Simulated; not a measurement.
## Geometry relaxation, with input and output: Pt

- system: Pt (2 atoms in the cell)
- method: DFT LDA, scalar-relativistic, plane waves, PAW, no spin polarisation

The structure derives from a Materials Project entry. It belongs to a series of runs on one base structure; here: film's bulk on the substrate's plane, third vector and atoms relaxed. Figures and captions count atoms from 1; the log counts them from 0 in places.

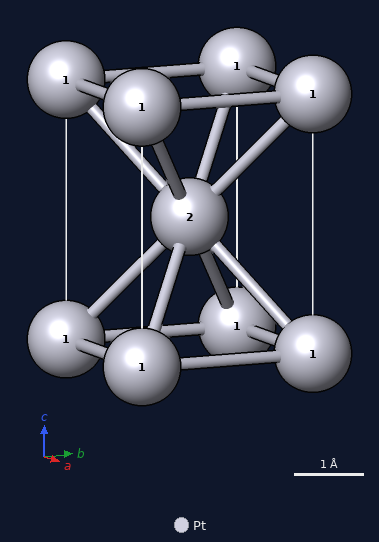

Figure 1. The structure as given in the input (ball-and-stick view of the reduced cell, seen slightly off an axis; atoms are numbered from 1 in the order of the input).

The input
```yaml
crystal:
  lattice:
    - [3.8122320303, 0.0, 0.0]
    - [0.0, 3.8122320303, 0.0]
    - [-1.9061160152, 0.0, 1.9969399322]
  atoms:
    - { symbol: Pt, position: [0.0, 0.0, 0.0] }
    - { symbol: Pt, position: [0.5, 0.5, 0.0] }
basis:
  ecutwfc: 420
kpoints:
  mp_grid: { grid: [9, 9, 17] }
hamiltonian:
  xc: lda
scf:
  occupations: { method: gaussian, width: 0.1 }
output:
  forces: true
  stress: true
  eigenvalues: true
relax:
  adjacent_minimum: "off"
  f_tol: 0.01
  max_steps: 50
  cell: { fix: [a, b, gamma], stress_tol: 0.1 }
```

Machine: 4 threads of Intel Xeon @ 2.50GHz (Skylake/Cascade Lake), 192 GiB of memory available, shared host.

Launch command:
```bash
dft run input.yaml --threads 4 --pin off --max-ram 8192MiB --backend cpu --events-out ev --progress --plain --runs-dir out
```

The program's output
```
Warning: crystal.symmetry: narrowed to the stabiliser of the k-point mesh — unitary ops 16 → 8; excluded 8 operations that carry a point of the 9×9×17 mesh (shift [0, 0, 0]) off the mesh (the run samples exactly the mesh kpoints.mp_grid names, as under crystal.symmetry.detect: false, and its converged state has the mesh's symmetry, not the crystal's; ε∞, the Born charges and the force constants of a linear response (`dielectric:` by the response, `phonons.method: dfpt`) are averaged over those of the crystal's operations that the state keeps within a tolerance, where `mesh_tensors`, `unaveraged_element` or `gamma_mean_max_change_ev_ang2` stands beside them; a row that `dielectric.field_direction` solves alone is averaged likewise, with nothing beside; a Γ-centred mesh of equal divisions is mapped onto itself by every operation and keeps the whole group, as does a half-shifted one under kpoints.further_shifts: images)
Engine: dft, x86_64-unknown-linux-gnu
Pseudopotentials: kind: paw
Pseudopotential: Pt, paw, valence charge 18, recommended cutoff 420 eV (normal), Pt.paw
Functional definition: SPW92
  exchange = slater_x
  correlation = pw_c
Crystal: 2 atoms, lattice volume = 29.022 Å³
Basis set: ecut = 420 eV, 565 PW (Γ)
Bands: 22, of which v1, the nominal top of the filled ones, is band 18 counted from 1 (17 counted from 0)
Symmetry: 8 space group operations
k-points: 385 of 1377
Non-local potential: Pt, projectors of the file, l = 0: 3, l = 1: 2, l = 2: 2, l = 3: 1
PAW form: soft (Blöchl's): semilocal exchange-correlation on the pseudo side does not see the compensation charge
PAW frozen core: Pt, regenerated for the run's functional, and the local potential with it (the file was generated under x = pbe(κ = 0.804, μ = 0.2195149727645171), c = pbe(β = 0.06672455060314922))
PAW one-centre angular grid: Pt, 590 points (default); XC on 64 Gauss nodes
Initial density: superposition of atomic densities (neutral atoms: chi_scale 0, normalization atom), corrected by the library's trained network
Initial wavefunctions: pseudopotential atomic-orbital guess
Functional: x = slater, c = lda
SCF iter   1: F=—  HF=-24489.959272 eV  |F-HF|=—  |Δ(HF+E_count)|=         —  Δρ=6.81e-3  dr2=5.24e-3  ethr=1.77e-3  ⟨swp⟩=5.0  Hψ=33820  notcnv=0
preconditioner: auto → Kerker (q_TF=auto, 2.828 Å⁻¹)  [metal: Δε(μ)=0.002 eV  Ē_g=9.737 eV  σ=0.100 eV  W_gap=0.01  n_scr=14 (ndim 8)  ℏωp=30.8 eV  f_vac=0.000  D(μ)=3.42/eV (n_scr^D=44)]
SCF iter   2: F=—  HF=-24489.959541 eV  |F-HF|=—  |Δ(HF+E_count)|=   2.69e-4  Δρ=3.56e-3  dr2=1.29e-3  ethr=1.46e-5  ⟨swp⟩=2.0  Hψ=14330  notcnv=0
SCF iter   3: F=—  HF=-24489.959222 eV  |F-HF|=—  |Δ(HF+E_count)|=   3.19e-4  Δρ=2.49e-4  dr2=4.31e-6  ethr=3.57e-6  ⟨swp⟩=2.0  Hψ=11868  notcnv=0
SCF iter   4: F=—  HF=-24489.959222 eV  |F-HF|=—  |Δ(HF+E_count)|=   2.16e-7  Δρ=3.70e-5  dr2=1.15e-7  ethr=1.20e-8  ⟨swp⟩=2.1  Hψ=14052  notcnv=0
iter 5 did not close the SCF: its close was put off for the readings that it lacked (scf_convergence_deferred on its scf_iter line)
SCF iter   5: F=-24489.959222 eV  HF=-24489.959222 eV  |F-HF|=3.53e-10  |Δ(HF+E_count)|=   2.36e-8  Δρ=6.42e-6  dr2=5.53e-9  ethr=3.19e-10  ⟨swp⟩=1.6  Hψ=11022  notcnv=0
SCF iter   6: F=-24489.959222 eV  HF=-24489.959222 eV  |F-HF|=2.91e-11  |Δ(HF+E_count)|=  7.02e-10  Δρ=1.01e-6  dr2=8.68e-11  ethr=1.54e-11  ⟨swp⟩=2.0  Hψ=26344  notcnv=0
SCF 1 converged in 6 iterations: F = -24489.959222 eV  dr2 = 8.68e-11
  greatest PAW one-centre occupation: 1.000 electrons in one spin orbital (limit 2), on the Pt atom at site 1 (counted from 0), in its partial waves of l = 0
relax step   1: F+E_penalty+E_count = -24489.95922233 eV  Δ(F+E_penalty+E_count) = +0.000e0 eV  max|allowed force component| = 1.578e-29 eV/Å  Δτ_max = 0.0000 Å  P = +5.752 GPa  Ω = 29.022 Å³  fix = [a, b, gamma]  reactions: a +8.299, b +8.022 GPa  (6 SCF iters, dr2 threshold 1.00e-7 eV, accepted)
Crystal: 2 atoms, lattice volume = 29.151 Å³
Basis set: ecut = 420 eV, 577 PW (Γ)
Initial density: handed on by an earlier stage of this run
Initial wavefunctions: those handed on with the density
iter 1 solved again at ethr=2.97e-7 eV; its pass at ethr=3.10e-3 eV (dr2=1.07e-4 eV) is discarded
SCF iter   1: F=—  HF=-24489.959224 eV  |F-HF|=—  |Δ(HF+E_count)|=         —  Δρ=7.56e-4  dr2=4.50e-5  ethr=2.97e-7  ⟨swp⟩=2.7  Hψ=43458  notcnv=0
preconditioner: auto → Kerker (q_TF=auto, 2.826 Å⁻¹)  [metal: Δε(μ)=0.003 eV  Ē_g=9.702 eV  σ=0.100 eV  W_gap=0.02  n_scr=14 (ndim 8)  ℏωp=30.8 eV  f_vac=0.000  D(μ)=3.46/eV (n_scr^D=44)]
SCF iter   2: F=—  HF=-24489.959213 eV  |F-HF|=—  |Δ(HF+E_count)|=   1.02e-5  Δρ=3.94e-4  dr2=1.29e-5  ethr=1.25e-7  ⟨swp⟩=1.0  Hψ=8470  notcnv=0
iter 3 did not close the SCF: its close was put off for the readings that it lacked (scf_convergence_deferred on its scf_iter line)
SCF iter   3: F=-24489.959209 eV  HF=-24489.959210 eV  |F-HF|=5.70e-8  |Δ(HF+E_count)|=   3.84e-6  Δρ=3.05e-5  dr2=1.52e-7  ethr=3.58e-8  ⟨swp⟩=2.0  Hψ=11753  notcnv=0
iter 4 did not close the SCF: its close was put off for the readings that it lacked (scf_convergence_deferred on its scf_iter line)
SCF iter   4: F=-24489.959210 eV  HF=-24489.959210 eV  |F-HF|=9.09e-10  |Δ(HF+E_count)|=   3.09e-8  Δρ=7.02e-6  dr2=6.55e-9  ethr=4.21e-10  ⟨swp⟩=2.6  Hψ=13799  notcnv=0
iter 5 did not close the SCF: its close was put off for the readings that it lacked (scf_convergence_deferred on its scf_iter line)
SCF iter   5: F=-24489.959210 eV  HF=-24489.959210 eV  |F-HF|=1.09e-11  |Δ(HF+E_count)|=  3.82e-10  Δρ=1.24e-6  dr2=2.80e-10  ethr=1.82e-11  ⟨swp⟩=1.8  Hψ=11253  notcnv=0
SCF iter   6: F=-24489.959210 eV  HF=-24489.959210 eV  |F-HF|=1.09e-11  |Δ(HF+E_count)|=  7.28e-12  Δρ=2.53e-7  dr2=1.49e-11  ethr=1.00e-12  ⟨swp⟩=1.0  Hψ=18550  notcnv=0
SCF 2 converged in 6 iterations: F = -24489.959210 eV  dr2 = 1.49e-11
relax step   2: F+E_penalty+E_count = -24489.95920951 eV  Δ(F+E_penalty+E_count) = +1.283e-5 eV  max|allowed force component| = 6.311e-30 eV/Å  Δτ_max = 0.0000 Å  P = +4.351 GPa  Ω = 29.151 Å³  energy of the carried Pulay correction = -4.062e-5 eV  fix = [a, b, gamma]  reactions: a +7.071, b +6.838 GPa  (6 SCF iters, dr2 threshold 2.00e-7 eV, accepted)
Crystal: 2 atoms, lattice volume = 29.089 Å³
iter 1 solved again at ethr=7.15e-8 eV; its pass at ethr=3.10e-3 eV (dr2=2.57e-5 eV) is discarded
SCF iter   1: F=—  HF=-24489.959399 eV  |F-HF|=—  |Δ(HF+E_count)|=         —  Δρ=3.60e-4  dr2=1.03e-5  ethr=7.15e-8  ⟨swp⟩=2.9  Hψ=42206  notcnv=0
preconditioner: auto → Kerker (q_TF=auto, 2.827 Å⁻¹)  [metal: Δε(μ)=0.002 eV  Ē_g=9.719 eV  σ=0.100 eV  W_gap=0.01  n_scr=14 (ndim 8)  ℏωp=30.8 eV  f_vac=0.000  D(μ)=3.45/eV (n_scr^D=44)]
SCF iter   2: F=—  HF=-24489.959396 eV  |F-HF|=—  |Δ(HF+E_count)|=   2.32e-6  Δρ=1.88e-4  dr2=2.93e-6  ethr=2.85e-8  ⟨swp⟩=1.0  Hψ=8470  notcnv=0
iter 3 did not close the SCF: its close was put off for the readings that it lacked (scf_convergence_deferred on its scf_iter line)
SCF iter   3: F=-24489.959395 eV  HF=-24489.959395 eV  |F-HF|=1.42e-8  |Δ(HF+E_count)|=   8.71e-7  Δρ=1.47e-5  dr2=3.61e-8  ethr=8.13e-9  ⟨swp⟩=2.0  Hψ=11872  notcnv=0
iter 4 did not close the SCF: its close was put off for the readings that it lacked (scf_convergence_deferred on its scf_iter line)
SCF iter   4: F=-24489.959395 eV  HF=-24489.959395 eV  |F-HF|=2.33e-10  |Δ(HF+E_count)|=   7.20e-9  Δρ=3.53e-6  dr2=1.64e-9  ethr=1.00e-10  ⟨swp⟩=2.6  Hψ=13648  notcnv=0
iter 5 did not close the SCF: its close was put off for the readings that it lacked (scf_convergence_deferred on its scf_iter line)
SCF iter   5: F=-24489.959395 eV  HF=-24489.959395 eV  |F-HF|=1.46e-11  |Δ(HF+E_count)|=  9.09e-11  Δρ=6.09e-7  dr2=6.61e-11  ethr=4.54e-12  ⟨swp⟩=2.0  Hψ=11520  notcnv=0
SCF iter   6: F=-24489.959395 eV  HF=-24489.959395 eV  |F-HF|=0.00e0  |Δ(HF+E_count)|=  3.64e-12  Δρ=1.20e-7  dr2=3.32e-12  ethr=1.00e-12  ⟨swp⟩=1.0  Hψ=18480  notcnv=0
SCF 3 converged in 6 iterations: F = -24489.959395 eV  dr2 = 3.32e-12
relax step   3: F+E_penalty+E_count = -24489.95939548 eV  Δ(F+E_penalty+E_count) = -1.860e-4 eV  max|allowed force component| = 6.390e-29 eV/Å  Δτ_max = 0.0000 Å  P = +5.014 GPa  Ω = 29.089 Å³  energy of the carried Pulay correction = -2.125e-5 eV  fix = [a, b, gamma]  reactions: a +7.654, b +7.399 GPa  (6 SCF iters, dr2 threshold 2.00e-7 eV, accepted)
Initial wavefunctions: pseudopotential atomic-orbital guess (no wavefunctions were taken with the density)
iter 1 solved again at ethr=7.55e-9 eV; its pass at ethr=3.10e-3 eV (dr2=2.72e-6 eV) is discarded
SCF iter   1: F=—  HF=-24489.959414 eV  |F-HF|=—  |Δ(HF+E_count)|=         —  Δρ=4.43e-6  dr2=8.28e-10  ethr=7.55e-9  ⟨swp⟩=4.0  Hψ=60597  notcnv=0
SCF iter   2: F=—  HF=-24489.959414 eV  |F-HF|=—  |Δ(HF+E_count)|=   2.43e-7  Δρ=2.27e-6  dr2=2.02e-10  ethr=2.30e-12  ⟨swp⟩=2.3  Hψ=15385  notcnv=0
iter 3 did not close the SCF: its close was put off for the readings that it lacked (scf_convergence_deferred on its scf_iter line)
SCF iter   3: F=-24489.959414 eV  HF=-24489.959414 eV  |F-HF|=1.82e-11  |Δ(HF+E_count)|=  1.09e-11  Δρ=1.52e-7  dr2=1.73e-12  ethr=1.00e-12  ⟨swp⟩=2.0  Hψ=15296  notcnv=0
iter 4 did not close the SCF: its close was put off for the readings that it lacked (scf_convergence_deferred on its scf_iter line)
SCF iter   4: F=-24489.959414 eV  HF=-24489.959414 eV  |F-HF|=1.09e-11  |Δ(HF+E_count)|=  1.82e-11  Δρ=2.32e-8  dr2=8.08e-14  ethr=1.00e-12  ⟨swp⟩=1.0  Hψ=8470  notcnv=0
iter 5 did not close the SCF: its close was put off for the readings that it lacked (scf_convergence_deferred on its scf_iter line)
SCF iter   5: F=-24489.959414 eV  HF=-24489.959414 eV  |F-HF|=1.09e-11  |Δ(HF+E_count)|=  7.28e-12  Δρ=5.74e-9  dr2=8.18e-15  ethr=1.00e-12  ⟨swp⟩=1.0  Hψ=8470  notcnv=0
iter 6 did not close the SCF: its close was put off for the readings that it lacked (scf_convergence_deferred on its scf_iter line)
SCF iter   6: F=-24489.959414 eV  HF=-24489.959414 eV  |F-HF|=7.28e-12  |Δ(HF+E_count)|=  7.28e-12  Δρ=1.36e-9  dr2=3.76e-16  ethr=1.00e-12  ⟨swp⟩=1.0  Hψ=8470  notcnv=0
SCF iter   7: F=-24489.959414 eV  HF=-24489.959414 eV  |F-HF|=7.28e-12  |Δ(HF+E_count)|=  3.64e-12  Δρ=4.09e-10  dr2=2.90e-17  ethr=1.00e-12  ⟨swp⟩=1.0  Hψ=18480  notcnv=0
SCF 4 converged in 7 iterations: F = -24489.959414 eV  dr2 = 2.90e-17
relax step   4: F+E_penalty+E_count = -24489.95941419 eV  Δ(F+E_penalty+E_count) = -1.871e-5 eV  max|allowed force component| = 7.613e-29 eV/Å  Δτ_max = 0.0000 Å  P = +5.014 GPa  Ω = 29.089 Å³  fix = [a, b, gamma]  reactions: a +7.653, b +7.399 GPa  stress off target by 1.98e-2 GPa on what of the cell is left free  SCF on the basis re-selected at this cell (its energy is not comparable with the rows above)  (7 SCF iters)
```

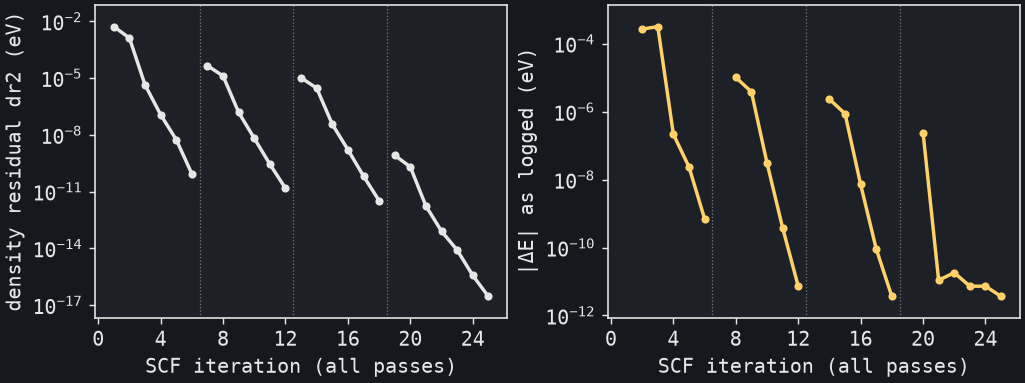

Figure 2. Convergence of the self-consistent field: density residual dr2 and size of the energy change against the SCF iteration. The dotted lines part the SCF passes of the relaxation: geometry steps, rejected trials and re-solves on a re-selected basis. The passes take 6, 6, 6 and 7 iterations.

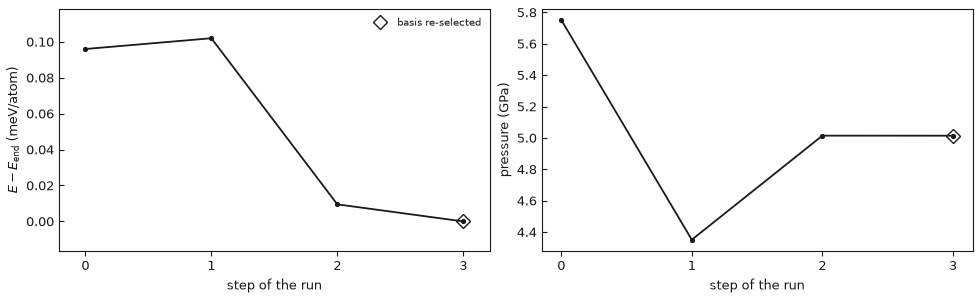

Figure 3. Progress of the relaxation, step by step (the first geometry is step 0 here and step 1 in the log). The atoms keep their places relative to the cell (all moves are under 0.005 Å). Over 2 geometry steps the energy falls by 0.1 meV per atom. All forces vanish by symmetry, so only the cell relaxes. Pressure: 5.75 GPa at the start and 5.01 GPa at the end. A last SCF at the same geometry on a re-selected plane-wave basis shifts the energy by next to nothing (0.0 meV per atom).

```
basis re-selected at this cell: Δ(F+E_penalty+E_count) = -1.871e-5 eV, ΔP = -0.000 GPa vs the last step (what re-selecting the basis moved, of the pressure what is left beyond the Pulay correction that the steps carried, after the strain that the cell walked since its last selection, with what the two solves' SCF thresholds leave and, on support functions, any second-order correction that the steps lacked; it is no measure of the basis error at this ecutwfc). This SCF's stress stands 1.98e-2 GPa from its target on what of the cell is left free (relax.cell.stress_tol is 1.00e-1 GPa) and its largest allowed force component is 7.61e-29 eV/Å (relax.f_tol is 1.00e-2 eV/Å): within both
SCF converged after 7 iterations
Free energy (F): -24489.959414 eV
Harris-Foulkes:  -24489.959414 eV  (|F-HF|=7.28e-12)
Internal energy: -24489.942185 eV  (E = F + TS)
E sigma→0 (E₀):  -24489.950799 eV
Entropy (-TS):   -0.017230 eV (-8.615 meV/atom)
Fermi energy:    24.174745 eV
--- Per-component energies (eV) ---
  E_band       = -235.928692
  E_kinetic    = 1280.049870
  E_local      = -2841.227549  (includes V_loc(G=0)·N_el)
  E_nonlocal   = 413.802528
  E_hartree    = 1054.479991
  E_xc         = -522.341924
  E_vxc        = -607.517748  (∫ρ·V_xc dr)
  E_paw        = -18355.506946  (= ΣΔE_a)
  E_vpaw       = -589.996100  (= ΣTr[D̂ρ^β])
  E_aug_tail   = 0.000324  (compensation charges beyond the density's cutoff)
  E_ewald      = -5520.126219
  E_core_change = 0.927739  (= ΣΔE_core)
  E_smearing   = -0.017230  (= −TS)
  E_closure    = 0.000000  (closes the sum)
  Σ components = -24489.959414   (vs F -24489.959414, Δ=0.00e0)
--- Forces (eV/Å), atoms counted from 1 ---
  atom   1  Pt     0.00000000     0.00000000     0.00000000
  atom   2  Pt    -0.00000000     0.00000000     0.00000000
  max |Σ_I F_I| component: 4.97e-29 eV/Å
--- Stress (GPa, compression-positive) ---
        7.653416      -0.000000       0.015027
       -0.000000       7.398602      -0.000000
        0.015027      -0.000000      -0.009704
  P = ⅓ Tr σ = 5.0141 GPa (50.141 kbar)
--- Band table (eV; the first three rows and the last of 385) ---
  k-point 0: bands = ["-74.5802", "-74.5236", "-28.9631", "-28.6902", "-28.6415", "-28.4573", "-28.4368", "-28.4321", "13.4757", "16.6910", "17.1586", "19.7348", "20.3517", "20.3564", "22.0627", "22.8221", "24.1653", "24.4466", "25.0046", "26.1900", "33.8337", "35.1734"]
  k-point 1: bands = ["-74.5786", "-74.5236", "-28.9542", "-28.6994", "-28.6419", "-28.4748", "-28.4427", "-28.4380", "13.6573", "16.8204", "17.2842", "19.6236", "20.4523", "20.4570", "21.9192", "22.8663", "23.4749", "23.9176", "25.0049", "27.2478", "33.3004", "35.3955"]
  k-point 2: bands = ["-74.5741", "-74.5236", "-28.9286", "-28.7257", "-28.6427", "-28.5247", "-28.4596", "-28.4549", "14.1853", "17.1799", "17.6583", "19.3177", "20.7507", "20.7554", "21.5343", "22.0708", "22.9947", "23.2660", "25.0057", "28.8979", "32.6261", "34.9151"]
  k-point 384: bands = ["-74.5428", "-74.5397", "-28.9603", "-28.9426", "-28.5763", "-28.5558", "-28.5021", "-28.4860", "16.5372", "16.7487", "19.6940", "19.8274", "20.5375", "20.5497", "21.7437", "21.7670", "23.5946", "23.9651", "24.6851", "25.6966", "30.9235", "32.0939"]
--- Relaxed structure (3 steps of the walk, 3 accepted, 1 SCFs on fresh bases) ---
  F+E_penalty+E_count = -24489.95941419 eV   max|allowed force component| = 7.613e-29 eV/Å   (the final SCF, on the basis selected at the relaxed cell)
  cell:  # Å, volume = 29.0890 Å³
    - [3.8122320042337248, 1.0597304091502508e-26, 0.00044580419588695905]
    - [1.059730401904601e-26, 3.8122320303, -2.259636628156484e-28]
    - [-1.9058824790776556, -5.4176664639115806e-27, 2.001346316554273]
  atoms:
    - { symbol: Pt, position: [0.0, 0.0, 0.0] }
    - { symbol: Pt, position: [0.49999999999999994, 0.49999999999999994, 0.0] }
```

Trajectory as extended XYZ (Å, eV, eV/Å), 4 frames, from step=1 to step=4
```
2
Lattice="3.8122 0.0000 0.0000 0.0000 3.8122 0.0000 -1.9061 0.0000 1.9969" Properties=species:S:1:pos:R:3:forces:R:3 step=1 energy=-24489.95922 pressure_GPa=5.75
Pt    0.0000    0.0000    0.0000    0.0000   0.0000   0.0000
Pt    1.9061    1.9061    0.0000    0.0000   0.0000   0.0000
2
Lattice="3.8122 0.0000 0.0004 0.0000 3.8122 0.0000 -1.9059 0.0000 2.0056" Properties=species:S:1:pos:R:3:forces:R:3 step=2 energy=-24489.95921 pressure_GPa=4.35
Pt    0.0000    0.0000    0.0000    0.0000   0.0000   0.0000
Pt    1.9061    1.9061    0.0002    0.0000   0.0000   0.0000
2
Lattice="3.8122 0.0000 0.0004 0.0000 3.8122 0.0000 -1.9059 0.0000 2.0013" Properties=species:S:1:pos:R:3:forces:R:3 step=3 energy=-24489.95940 pressure_GPa=5.01
Pt    0.0000    0.0000    0.0000    0.0000   0.0000   0.0000
Pt    1.9061    1.9061    0.0002    0.0000   0.0000   0.0000
2
Lattice="3.8122 0.0000 0.0004 0.0000 3.8122 0.0000 -1.9059 0.0000 2.0013" Properties=species:S:1:pos:R:3:forces:R:3 step=4 energy=-24489.95941 pressure_GPa=5.01
Pt    0.0000    0.0000    0.0000    0.0000   0.0000   0.0000
Pt    1.9061    1.9061    0.0002    0.0000   0.0000   0.0000
```

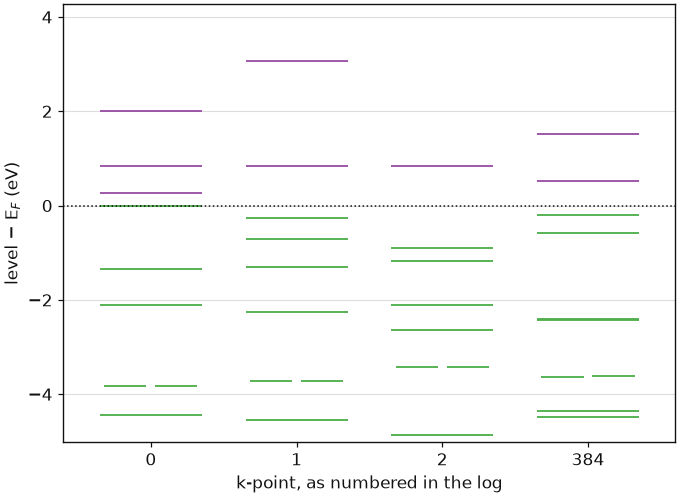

Figure 4. Kohn–Sham levels near the Fermi level (dotted) at the few k-points that the log prints; levels within 0.02 eV of each other stand side by side. The system is metallic on the full mesh.

Key numbers

- outcome: converged
- space group (tolerance 0.01 Å): I4/mmm (139)
- electrons treated: 36
- free energy: −24489.9594 eV
- Fermi energy: 24.175 eV
- gap on the k-point mesh: none (metallic)
- pressure: 5.01 GPa
- final volume: 29.09 Å³
- largest force (length of the vector) at the end: under 0.001 eV/Å
- final cell: a = 3.812 Å, b = 3.812 Å, c = 2.764 Å, α = 90.00°, β = 133.59°, γ = 90.00°
- wall time: 20 s (CPU time 72 s)
- peak memory: 0.57 GiB

Notes

Warnings of the run: the k-point mesh lowers the symmetry that the run can use. Spin–orbit coupling is left out, which matters for Pt.
